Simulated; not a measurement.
# Charge state +1 of Al_Si in SiO2 (P3_121)

How does the lattice of SiO2 (P3_121) respond to Al_Si at charge +1, and which states lie at the filling edge? The model is a cell of 72 host atoms with 1 Si taken out and 1 Al put in.

Method: plane-wave PAW DFT, r2SCAN; relaxation and single points of a defect supercell at fixed charge in a uniform background.

## 1. The structure

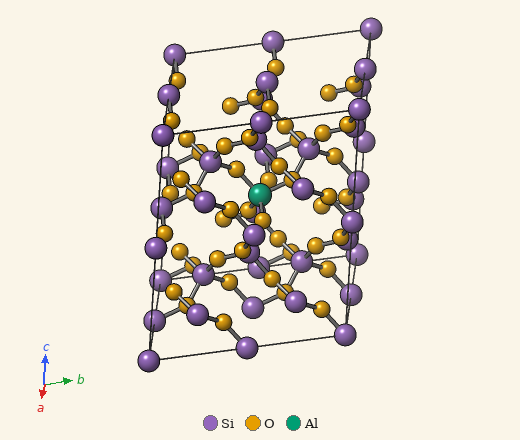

The cell as given, slightly off an axis (silicon purple, oxygen orange, aluminium teal). Bonds to atoms that aren't drawn are left out. Some periodic images of atoms are drawn too.

The cell holds 72 atoms: 23 Si, 48 O and 1 Al. Its edges and angles: a = 9.842 Å, b = 9.842 Å, c = 10.833 Å, α = 90.0°, β = 90.0°, γ = 120.0°. It derives from SiO2 (space group P3_121). Nearest the centre at fractional (0.266, 0.266, 0.500): Al10 at 0.00 Å, O9 at 1.61 Å, O14 at 1.61 Å, O16 at 1.62 Å, O4 at 1.62 Å, Si30 at 3.06 Å, Si38 at 3.06 Å, Si12 at 3.06 Å. The cell carries charge +1.

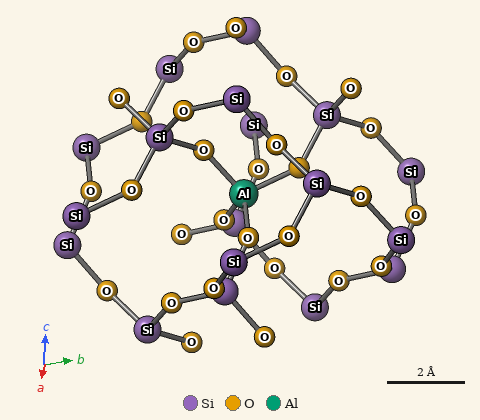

The atoms within 5 Å of the centre.

Structure file:

```xyz
72
Lattice="9.8422 0.0000 0.0000 -4.9211 8.5236 0.0000 0.0000 0.0000 10.8331" Properties=species:S:1:pos:R:3 pbc="T T T"
Si    1.3066    2.2631    0.0000
Si   -1.1539    1.9987    3.6110
Si    2.3079    0.0000    1.8055
O     0.3072    1.7610    4.2497
O     0.7818    3.6474    0.6387
O    -1.0891    3.1152    2.4442
O     1.3715    1.1466    1.1668
O     3.2424    0.6144    2.9723
O     2.7678    2.5008    4.7778
Al    1.3066    2.2631    5.4165
Si   -1.1539    1.9987    9.0276
Si    2.3079    0.0000    7.2220
O     0.3072    1.7610    9.6663
O     0.7818    3.6474    6.0552
O    -1.0891    3.1152    7.8608
O     1.3715    1.1466    6.5833
O     3.2424    0.6144    8.3889
O     2.7678    2.5008   10.1944
Si   -1.1539    6.5249    0.0000
Si   -3.6145    6.2605    3.6110
Si   -0.1527    4.2618    1.8055
O    -2.1533    6.0228    4.2497
O    -1.6787    7.9092    0.6387
O    -3.5496    7.3770    2.4442
O    -1.0891    5.4084    1.1668
O     0.7818    4.8762    2.9723
O     0.3072    6.7626    4.7778
Si   -1.1539    6.5249    5.4165
Si   -3.6145    6.2605    9.0276
Si   -0.1527    4.2618    7.2220
O    -2.1533    6.0228    9.6663
O    -1.6787    7.9092    6.0552
O    -3.5496    7.3770    7.8608
O    -1.0891    5.4084    6.5833
O     0.7818    4.8762    8.3889
O     0.3072    6.7626   10.1944
Si    6.2277    2.2631    0.0000
Si    3.7672    1.9987    3.6110
Si    7.2290    0.0000    1.8055
O     5.2283    1.7610    4.2497
O     5.7029    3.6474    0.6387
O     3.8320    3.1152    2.4442
O     6.2926    1.1466    1.1668
O     8.1635    0.6144    2.9723
O     7.6889    2.5008    4.7778
Si    6.2277    2.2631    5.4165
Si    3.7672    1.9987    9.0276
Si    7.2290    0.0000    7.2220
O     5.2283    1.7610    9.6663
O     5.7029    3.6474    6.0552
O     3.8320    3.1152    7.8608
O     6.2926    1.1466    6.5833
O     8.1635    0.6144    8.3889
O     7.6889    2.5008   10.1944
Si    3.7672    6.5249    0.0000
Si    1.3066    6.2605    3.6110
Si    4.7684    4.2618    1.8055
O     2.7678    6.0228    4.2497
O     3.2424    7.9092    0.6387
O     1.3715    7.3770    2.4442
O     3.8320    5.4084    1.1668
O     5.7029    4.8762    2.9723
O     5.2283    6.7626    4.7778
Si    3.7672    6.5249    5.4165
Si    1.3066    6.2605    9.0276
Si    4.7684    4.2618    7.2220
O     2.7678    6.0228    9.6663
O     3.2424    7.9092    6.0552
O     1.3715    7.3770    7.8608
O     3.8320    5.4084    6.5833
O     5.7029    4.8762    8.3889
O     5.2283    6.7626   10.1944
```

Known beforehand: the electronic dielectric constant, (2.49, 2.49, 2.52), and the static one, (4.64, 4.64, 4.86), computed on the host (DFPT, PBEsol, on the r2SCAN cell), and a cell off the functional's own equilibrium shifts the ionic part.

The cell's shortest repeat is 9.8 Å.

Spin is on, and the cell's moment is fixed at 2 μB.

## 2. Geometry, r2SCAN

Each atom starts 0.05 Å or so off its site in a random direction: a symmetric start keeps its symmetry, and would miss off-centre moves and Jahn–Teller distortions. Forces are taken at one point at (¼, ¼, ¼). The cell holds 1 electron fewer than the neutral one, with a uniform background that keeps it neutral on the whole. The moment is locked at 2 μB to get this spin state; other moments, where tried, are runs of their own.

File qp1_M2.relax/input.yaml:

```yaml
crystal:
  lattice:
    - [4.92110207, 0.0, 0.0]
    - [-2.46055103, 4.2617994, 0.0]
    - [0.0, 0.0, 5.41653476]
  atoms:
    - { symbol: Si, position: [0.53102872, 0.53102872, 0.0] }
    - { symbol: Si, position: [0.0, 0.46897128, 0.66666667] }
    - { symbol: Si, position: [0.46897128, 0.0, 0.33333333] }
    - { symbol: O, position: [0.26903805, 0.413213, 0.78458424] }
    - { symbol: O, position: [0.586787, 0.85582505, 0.11791757] }
    - { symbol: O, position: [0.14417495, 0.73096195, 0.4512509] }
    - { symbol: O, position: [0.413213, 0.26903805, 0.21541576] }
    - { symbol: O, position: [0.73096195, 0.14417495, 0.5487491] }
    - { symbol: O, position: [0.85582505, 0.586787, 0.88208243] }
  supercell: [2, 2, 2]
  defects: [{ substitution: { at: 9, symbol: Al } }]
total_charge: 1
basis:
  ecutwfc: 500
  xc_grid: 2
hamiltonian:
  xc: r2scan
  pseudopotentials: { kind: paw, paw: { folder: soft_1 } }
kpoints:
  mp_grid: { grid: [1, 1, 1], shift: [0.25, 0.25, 0.25] }
magnetization:
  spin_polarized: true
  initial_magnetization: 2
  spin_locking: { lock_magnetization: hard }
scf:
  occupations: { method: fixed }
  max_iter: 60
output:
  forces: true
  charged_corrections: { epsilon: [2.49, 2.49, 2.52], static_epsilon: [4.64, 4.64, 4.86] }
relax:
  f_tol: 0.02
  max_steps: 80
  random_displacement: { amplitude: 0.05, seed: 2539 }
checkpoint:
  write: "../qp1_M2.relax.run"
  compress: false
  write_wavefunctions: true
  write_every: 100000
```

On the command line:

```sh
$ dft run input.yaml --threads 8 --pin off --max-ram 22609MiB --backend cpu --events-out ev --progress --plain --runs-dir out
```

Numbers of over 12 decimals in the logs are rounded to 6 here.

What it wrote:

```text
[... repeated set-up lines and file paths are left out, and long positions are rounded to six places ...]
Warning: This run holds its total moment fixed (magnetization.spin_locking.lock_magnetization: hard) and mixes its density by anderson or broyden (scf.mixing.algorithm, typed or taken by auto). [...]
Engine: dft, aarch64-unknown-linux-gnu
Pseudopotentials: kind: paw
Pseudopotential: Si, paw, valence charge 4, recommended cutoff 500 eV (meta_gga), soft_1/Si.paw
Pseudopotential: O, paw, valence charge 6, recommended cutoff 500 eV (meta_gga), soft_1/O.paw
Pseudopotential: Al, paw, valence charge 3, recommended cutoff 500 eV (meta_gga), soft_1/Al.paw
Functional definition: r2SCAN
  parameter k0 = 0.174
  parameter k1 = 0.065
  parameter a1 = 4.9479
  exchange = r2scan_x(k0 = k0, k1 = k1, a1 = a1)
  correlation = r2scan_c
Crystal: 72 atoms, lattice volume = 908.797 Å³
Basis set: ecut = 500 eV, 23025 PW (Γ), exchange–correlation on 144×144×160 points (8 copies of the dense FFT grid, shifted against one another)
Bands: 264, of which v1, the nominal top of the filled ones, is band 191 counted from 1 (190 counted from 0)
Symmetry: 1 space group operations
k-points: 1
Non-local potential: Si, projectors of the file, l = 0: 2, l = 1: 2, l = 2: 1
Non-local potential: O, projectors of the file, l = 0: 2, l = 1: 2, l = 2: 1
Non-local potential: Al, projectors of the file, l = 0: 2, l = 1: 2, l = 2: 1
PAW form: soft (Blöchl's): semilocal exchange-correlation on the pseudo side does not see the compensation charge
PAW frozen core: Si, regenerated for the run's functional (the file was generated under x = pbe(κ = 0.804, μ = 0.219515), c = pbe(β = 0.066725))
PAW frozen core: O, regenerated for the run's functional (the file was generated under x = pbe(κ = 0.804, μ = 0.219515), c = pbe(β = 0.066725))
PAW frozen core: Al, regenerated for the run's functional (the file was generated under x = pbe(κ = 0.804, μ = 0.219515), c = pbe(β = 0.066725))
PAW one-centre angular grid: Si, 302 points (default); XC on 160 Gauss nodes
PAW one-centre angular grid: O, 302 points (default); XC on 160 Gauss nodes
PAW one-centre angular grid: Al, 302 points (default); XC on 160 Gauss nodes
Initial density: superposition of atomic densities (chi_scale 0.1, normalization cell, long waves kept (reshape's long-wave potential 0.04 eV rms))
Starting moments: Σ|m| = 2 μB on 72 of 72 sites
Initial wavefunctions: pseudopotential atomic-orbital guess
Functional: x = r2scan, c = r2scan; τ floored in thin density (d = 2e-4 eV/Å³)
SCF iter   1: F=—  HF=-42651.783735 eV  |F-HF|=—  |Δ(HF+E_count)|=         —  Δρ=6.82e-2 (↑6.82e-2 ↓6.69e-2)  dr2=1.52e2  dr2_τ=4.20e0  dr2_m=2.69e-1  M=2.000 μB ∫|m|=2.029 μB  β_m=1.20  ethr=3.10e-3  ⟨swp⟩=6.0  Hψ=1722  notcnv=0  defer=138
preconditioner: auto → Resta (q_TF=auto, 2.361 Å⁻¹)  ε∞=2.6  [insulator: Δε(μ)=0.040 eV  Ē_g=19.166 eV  n_scr=212 (ndim 8)  ℏωp=24.1 eV  f_vac=0.003  ε∞_Penn≈2.6]
spin=Collinear: Resta preconditioning applied to the charge; magnetization (m = ρ↑ − ρ↓) channel mixes plain (no charge-response kernel on spin).
SCF iter   2: F=—  HF=-42620.956335 eV  |F-HF|=—  |Δ(HF+E_count)|=    3.08e1  Δρ=3.62e-2 (↑3.29e-2 ↓3.62e-2)  dr2=3.89e1  dr2_τ=5.26e-1  dr2_m=6.93e-1  M=2.000 μB ∫|m|=2.374 μB  β_m=1.20  ethr=3.10e-3  ⟨swp⟩=3.0  Hψ=938  notcnv=0  defer=140  κ⁻¹=1.0e0(r=1)
SCF iter   3: F=—  HF=-42617.541060 eV  |F-HF|=—  |Δ(HF+E_count)|=    3.42e0  Δρ=2.22e-2 (↑1.83e-2 ↓2.22e-2)  dr2=7.84e0  dr2_τ=2.04e-1  dr2_m=8.38e-1  M=2.000 μB ∫|m|=2.453 μB  β_m=1.20  ethr=3.10e-3  ⟨swp⟩=3.0  Hψ=786  notcnv=0  defer=140  κ⁻¹=2.8e-1(r=2)
SCF iter   4: F=—  HF=-42618.497369 eV  |F-HF|=—  |Δ(HF+E_count)|=   9.56e-1  Δρ=1.68e-2 (↑1.30e-2 ↓1.68e-2)  dr2=4.67e0  dr2_τ=9.64e-2  dr2_m=2.64e-1  M=2.000 μB ∫|m|=2.450 μB  β_m=1.20  ethr=2.05e-3  ⟨swp⟩=2.0  Hψ=703  notcnv=0  defer=141  κ⁻¹=5.1e-2(r=3)
SCF iter   5: F=—  HF=-42618.651395 eV  |F-HF|=—  |Δ(HF+E_count)|=   1.54e-1  Δρ=1.37e-2 (↑1.02e-2 ↓1.37e-2)  dr2=2.76e0  dr2_τ=6.33e-2  dr2_m=2.07e-1  M=2.000 μB ∫|m|=2.336 μB  β_m=1.20  ethr=1.22e-3  ⟨swp⟩=2.5  Hψ=544  notcnv=0  defer=141  κ⁻¹=2.3e-2(r=4)
SCF iter   6: F=—  HF=-42618.813972 eV  |F-HF|=—  |Δ(HF+E_count)|=   1.63e-1  Δρ=8.49e-3 (↑5.81e-3 ↓8.49e-3)  dr2=9.65e-1  dr2_τ=2.51e-2  dr2_m=1.03e-1  M=2.000 μB ∫|m|=2.326 μB  β_m=1.20  ethr=7.23e-4  ⟨swp⟩=2.0  Hψ=549  notcnv=0  defer=141  κ⁻¹=2.0e-2(r=5)
SCF iter   7: F=—  HF=-42618.883195 eV  |F-HF|=—  |Δ(HF+E_count)|=   6.92e-2  Δρ=5.16e-3 (↑3.26e-3 ↓5.16e-3)  dr2=4.72e-1  dr2_τ=8.89e-3  dr2_m=3.47e-2  M=2.000 μB ∫|m|=2.294 μB  β_m=1.20  ethr=2.52e-4  ⟨swp⟩=2.5  Hψ=545  notcnv=0  defer=142  κ⁻¹=4.0e-3(r=6)
SCF iter   8: F=—  HF=-42618.932458 eV  |F-HF|=—  |Δ(HF+E_count)|=   4.93e-2  Δρ=6.07e-3 (↑1.32e-3 ↓6.07e-3)  dr2=4.88e-1  dr2_τ=9.76e-3  dr2_m=7.90e-2  M=2.000 μB ∫|m|=2.333 μB  β_m=1.20  ethr=1.24e-4  ⟨swp⟩=2.5  Hψ=554  notcnv=0  defer=142  κ⁻¹=2.2e-3(r=7)
SCF iter   9: F=—  HF=-42618.934692 eV  |F-HF|=—  |Δ(HF+E_count)|=   2.23e-3  Δρ=3.44e-3 (↑8.15e-4 ↓3.44e-3)  dr2=1.80e-1  dr2_τ=2.61e-3  dr2_m=2.36e-2  M=2.000 μB ∫|m|=2.301 μB  β_m=1.20  ethr=1.24e-4  ⟨swp⟩=2.0  Hψ=396  notcnv=0  defer=142  κ⁻¹=9.7e-4(r=8)
SCF iter  10: F=—  HF=-42618.936600 eV  |F-HF|=—  |Δ(HF+E_count)|=   1.91e-3  Δρ=2.86e-3 (↑7.25e-4 ↓2.86e-3)  dr2=1.39e-1  dr2_τ=2.24e-3  dr2_m=1.71e-2  M=2.000 μB ∫|m|=2.303 μB  β_m=1.20  ethr=4.72e-5  ⟨swp⟩=1.5  Hψ=393  notcnv=0  defer=142  κ⁻¹=1.2e-3(r=8)
SCF iter  11: F=—  HF=-42618.936643 eV  |F-HF|=—  |Δ(HF+E_count)|=   4.31e-5  Δρ=1.02e-3 (↑5.93e-4 ↓1.02e-3)  dr2=1.61e-2  dr2_τ=3.10e-4  dr2_m=1.54e-3  M=2.000 μB ∫|m|=2.291 μB  β_m=1.20  ethr=3.63e-5  ⟨swp⟩=1.5  Hψ=470  notcnv=0  defer=142  κ⁻¹=5.7e-4(r=8)
SCF iter  12: F=—  HF=-42618.938802 eV  |F-HF|=—  |Δ(HF+E_count)|=   2.16e-3  Δρ=7.77e-4 (↑4.37e-4 ↓7.77e-4)  dr2=9.15e-3  dr2_τ=1.97e-4  dr2_m=1.03e-3  M=2.000 μB ∫|m|=2.291 μB  β_m=1.20  ethr=4.22e-6  ⟨swp⟩=2.5  Hψ=775  notcnv=0  defer=142  κ⁻¹=5.4e-4(r=8)
SCF iter  13: F=—  HF=-42618.941296 eV  |F-HF|=—  |Δ(HF+E_count)|=   2.49e-3  Δρ=6.14e-4 (↑2.73e-4 ↓6.14e-4)  dr2=5.74e-3  dr2_τ=1.02e-4  dr2_m=6.72e-4  M=2.000 μB ∫|m|=2.291 μB  β_m=1.20  ethr=2.39e-6  ⟨swp⟩=2.0  Hψ=544  notcnv=0  defer=142  κ⁻¹=4.5e-4(r=8)
SCF iter  14: F=—  HF=-42618.941983 eV  |F-HF|=—  |Δ(HF+E_count)|=   6.87e-4  Δρ=5.46e-4 (↑1.76e-4 ↓5.46e-4)  dr2=4.69e-3  dr2_τ=7.20e-5  dr2_m=5.83e-4  M=2.000 μB ∫|m|=2.290 μB  β_m=1.20  ethr=1.50e-6  ⟨swp⟩=1.0  Hψ=392  notcnv=0  defer=142  κ⁻¹=2.4e-4(r=8)
[...]
SCF iter   8: F=—  HF=-42622.984348 eV  |F-HF|=—  |Δ(HF+E_count)|=   1.89e-6  Δρ=1.99e-5 (↑6.10e-6 ↓1.99e-5)  dr2=5.42e-6  dr2_τ=1.20e-7  dr2_m=7.71e-7  M=2.000 μB ∫|m|=2.300 μB  β_m=1.20  ethr=2.15e-9  ⟨swp⟩=2.5  Hψ=689  notcnv=0  defer=136  κ⁻¹=1.8e-4(r=7)
SCF iter   9: F=—  HF=-42622.984348 eV  |F-HF|=—  |Δ(HF+E_count)|=   3.83e-8  Δρ=6.58e-6 (↑3.84e-6 ↓6.58e-6)  dr2=8.33e-7  dr2_τ=1.33e-8  dr2_m=5.24e-8  M=2.000 μB ∫|m|=2.300 μB  β_m=1.20  ethr=1.42e-9  ⟨swp⟩=2.0  Hψ=443  notcnv=0  defer=136  κ⁻¹=9.3e-5(r=8)
SCF iter  10: F=—  HF=-42622.984348 eV  |F-HF|=—  |Δ(HF+E_count)|=   1.69e-7  Δρ=8.69e-6 (↑2.32e-6 ↓8.69e-6)  dr2=1.03e-6  dr2_τ=2.08e-8  dr2_m=1.46e-7  M=2.000 μB ∫|m|=2.300 μB  β_m=1.20  ethr=2.18e-10  ⟨swp⟩=2.5  Hψ=697  notcnv=0  defer=136  κ⁻¹=3.6e-4(r=8)
SCF iter  11: F=—  HF=-42622.984348 eV  |F-HF|=—  |Δ(HF+E_count)|=   2.46e-8  Δρ=4.04e-6 (↑1.60e-6 ↓4.04e-6)  dr2=2.40e-7  dr2_τ=4.89e-9  dr2_m=2.82e-8  M=2.000 μB ∫|m|=2.300 μB  β_m=1.20  ethr=2.18e-10  ⟨swp⟩=2.0  Hψ=487  notcnv=0  defer=136  κ⁻¹=7.8e-5(r=8)
SCF iter  12: F=—  HF=-42622.984348 eV  |F-HF|=—  |Δ(HF+E_count)|=   1.48e-8  Δρ=2.14e-6 (↑1.21e-6 ↓2.14e-6)  dr2=7.56e-8  dr2_τ=1.59e-9  dr2_m=6.51e-9  M=2.000 μB ∫|m|=2.300 μB  β_m=1.20  ethr=2.62e-11  ⟨swp⟩=4.0  Hψ=1341  notcnv=0  κ⁻¹=1.1e-4(r=8)
SCF iter  13: F=—  HF=-42622.984348 eV  |F-HF|=—  |Δ(HF+E_count)|=   2.12e-8  Δρ=1.29e-6 (↑6.80e-7 ↓1.29e-6)  dr2=2.71e-8  dr2_τ=5.27e-10  dr2_m=2.35e-9  M=2.000 μB ∫|m|=2.300 μB  β_m=1.20  ethr=1.98e-11  ⟨swp⟩=3.0  Hψ=1168  notcnv=0  κ⁻¹=3.0e-5(r=8)
SCF iter  14: F=-42622.984348 eV  HF=-42622.984348 eV  |F-HF|=2.33e-10  |Δ(HF+E_count)|=   8.19e-9  Δρ=4.89e-7 (↑2.75e-7 ↓4.89e-7)  dr2=4.10e-9  dr2_τ=8.39e-11  dr2_m=3.79e-10  M=2.000 μB ∫|m|=2.300 μB  ethr=7.11e-12  ⟨swp⟩=3.0  Hψ=1005  notcnv=0
SCF 12 converged in 14 iterations: F = -42622.984348 eV  dr2 = 4.10e-9
relax step  12: F+E_penalty+E_count = -42622.98434786 eV  Δ(F+E_penalty+E_count) = -1.414e-3 eV  max|allowed force component| = 1.084e-2 eV/Å  Δτ_max = 0.0081 Å  (14 SCF iters, accepted)
NSCF: frozen V_eff on 1 k-points
the band table was solved once a step of the walk had ended and its energy, with any forces and stress, was formed, with the checks that follow a solve (2880 applications of the Hamiltonian). They found nothing against the state; [...]
iter 1 solved again at ethr=1.07e-12 eV; its pass at ethr=3.10e-3 eV (dr2=4.08e-9 eV) is discarded
SCF iter   1: F=—  HF=-42622.984348 eV  |F-HF|=—  |Δ(HF+E_count)|=         —  Δρ=4.92e-7 (↑2.76e-7 ↓4.92e-7)  dr2=4.16e-9  dr2_τ=8.50e-11  dr2_m=3.74e-10  M=2.000 μB ∫|m|=2.300 μB  β_m=1.20  ethr=1.07e-12  ⟨swp⟩=2.0  Hψ=1845  notcnv=0
SCF iter   2: F=-42622.984348 eV  HF=-42622.984348 eV  |F-HF|=1.09e-9  |Δ(HF+E_count)|=  4.15e-10  Δρ=2.23e-7 (↑2.21e-7 ↓2.23e-7)  dr2=1.08e-9  dr2_τ=3.04e-11  dr2_m=1.04e-10  M=2.000 μB ∫|m|=2.300 μB  ethr=1.07e-12  ⟨swp⟩=2.5  Hψ=915  notcnv=0
SCF 13 converged in 2 iterations: F = -42622.984348 eV  dr2 = 1.08e-9
NSCF: frozen V_eff on 1 k-points
the band table was solved once a step of the walk had ended and its energy, with any forces and stress, was formed, with the checks that follow a solve (1858 applications of the Hamiltonian). They found nothing against the state; [...]
SCF converged after 2 iterations
Stability not checked: this state was not tested for a lower state beside it, because the mixer in use, unlike msr1, does not test its closes by its own steps (another_mixer; see scf.mixing.algorithm and scf.lower_state_search)
Magnetization: 2.0000 μB (192.0000 up, 190.0000 down)
Absolute magnetization: 2.2996 μB (∫|ρ↑−ρ↓|, with the PAW one-centre terms)
Spin contamination: 0.0067 ħ² per cell (⟨S²⟩ above its minimum at these occupations)
Per-site moments (μB) at R_I (Å): [(-0.000324413, 0.665774), (-0.0018908, 0.662524), (-0.000326038, 0.664538), [... 69 left out ...]
Free energy (F): -42622.984348 eV
Harris-Foulkes:  -42622.984348 eV  (|F-HF|=1.09e-9)
Internal energy: -42622.984348 eV  (E = F + TS)
E sigma→0 (E₀):  -42622.984348 eV
Fermi energy:    1.948846 (↑ 1.896925, ↓ 1.948846) eV
--- Per-component energies (eV) ---
  E_band       = -1953.370351
  E_kinetic    = 9358.463782
  E_local      = -23340.532269  (includes V_loc(G=0)·N_el)
  E_nonlocal   = 2979.039818
  E_hartree    = 8557.064644
  E_xc         = -4691.678586
  E_vxc        = -6186.543577  (∫ρ·V_xc dr)
  E_paw        = -20356.632749  (= ΣΔE_a)
  E_vpaw       = -2265.970488  (= ΣTr[D̂ρ^β])
  E_aug_tail   = 0.013608  (compensation charges beyond the density's cutoff)
  E_vtau       = 388.029478  (kinetic-family band-sum trace: ∫τ·v_τ [+ j·A + Jᵃ·Aᵃ] dr)
  E_ewald      = -15125.371353
  E_core_change = -3.351243  (= ΣΔE_core)
  E_smearing   = -0.000000  (= −TS)
  E_closure    = -0.000000  (closes the sum)
  E_deformation_potential = 11.847881  (in the stress; not in F)
  Σ components = -42622.984348   (vs F -42622.984348, Δ=0.00e0)
--- Forces (eV/Å), atoms counted from 1 ---
  atom   1  Si     0.00135100    -0.00084407    -0.00070802
  atom   2  Si     0.00088628     0.00088904     0.00494750
  [... 1 atom left out ...]
  atom   4  O      0.00004715     0.00099763     0.00305032
  [... 4 atoms left out ...]
  atom   9  O     -0.00041101     0.00076313     0.00561974
  atom  10  Al    -0.00435495    -0.01086077     0.00223703
  [... 1 atom left out ...]
  atom  12  Si     0.00053729    -0.00162521    -0.00280414
  [... 1 atom left out ...]
  atom  14  O      0.00004733     0.00331918    -0.00123124
  [... 1 atom left out ...]
  atom  16  O     -0.00207785     0.00800089    -0.00527430
  [... 13 atoms left out ...]
  atom  30  Si    -0.00160361    -0.00125618     0.00364581
  [... 1 atom left out ...]
  atom  32  O      0.00158081    -0.00207613     0.00020847
  [... 5 atoms left out ...]
  atom  38  Si     0.00205398    -0.00284727    -0.00343782
  [... 34 atoms left out ...]
  max |Σ_I F_I| component: 1.14e-3 eV/Å
--- Charged-cell corrections in eV (Makov–Payne, q = +1.000 e, ε = [4.640, 4.640, 4.860]) ---
  F (periodic)     = -42622.984348  (uncorrected; the corrections below are reported, never added to it)
  E_corr1          = +0.447975  (monopole, q²α_M/2ε̄L, of the cell on which ε is isotropic)
  F Makov-Payne    = -42622.536373  (F + E_corr1; no measured alignment; for a localised charge, not one spread in a band: unchecked)
  no potential alignment in this run, which stands beside a crystal: run the host's input off dft write-host-input, and read the two finished runs by dft place-levels (neither reads a slab, a wire or a sheet, whose cell leaves a vacuum)
--- Band table (eV) ---
  k-point 0 ↑: bands = ["-18.2572", "-18.1689", "-18.0573", "-18.0380", [... 256 left out ...] "14.8960", "14.9655", "15.0103", "15.0505"]
  k-point 0 ↓: bands = ["-18.2061", "-18.0981", "-18.0209", "-17.9881", [... 256 left out ...] "14.9142", "14.9801", "15.0294", "15.0717"]
--- Relaxed structure (12 steps of the walk, 9 accepted, 0 SCFs on fresh bases) ---
  F+E_penalty+E_count = -42622.98434786 eV   max|allowed force component| = 1.084e-2 eV/Å
  atoms:
    - { symbol: Si, position: [0.268150, 0.268410, -0.000261] }
    - { symbol: Si, position: [-0.004140, 0.232673, 0.329738] }
    [... 1 atom left out ...]
    - { symbol: O, position: [0.134305, 0.207369, 0.383256] }
    [... 4 atoms left out ...]
    - { symbol: O, position: [0.448631, 0.305522, 0.434380] }
    - { symbol: Al, position: [0.273432, 0.273908, 0.498988] }
    [... 1 atom left out ...]
    - { symbol: Si, position: [0.234285, -0.003468, 0.671436] }
    [... 1 atom left out ...]
    - { symbol: O, position: [0.301997, 0.446469, 0.565157] }
    [... 1 atom left out ...]
    - { symbol: O, position: [0.210224, 0.133733, 0.613717] }
    [... 13 atoms left out ...]
    - { symbol: Si, position: [0.229152, 0.505404, 0.671864] }
    [... 1 atom left out ...]
    - { symbol: O, position: [0.296615, 0.929841, 0.561602] }
    [... 5 atoms left out ...]
    - { symbol: Si, position: [0.506765, 0.230363, 0.328623] }
    [... 34 atoms left out ...]
```

Wall time 6.1 min (8 threads of Arm Neoverse V2, shared host); peak memory 3.7 GiB; 47 min of CPU time.

(Continued in part 2 of 2.)

[Logs are printed without paths, hosts, clocks, repeated set-up lines and the standing remarks that a program may print on its own settings, such as how far it seeks lower states.]

[Hosts, paths, dates, database ids (printed as entryN), source tags and the programs' standing remarks are cut or masked in the printed files.]

[A defect's name tells the site on which it was built; relaxed atoms can leave that site.]

[For some hosts the program warned that the k-mesh of the response run may be too coarse for force constants and the static dielectric constant; such warnings are not shown here.]
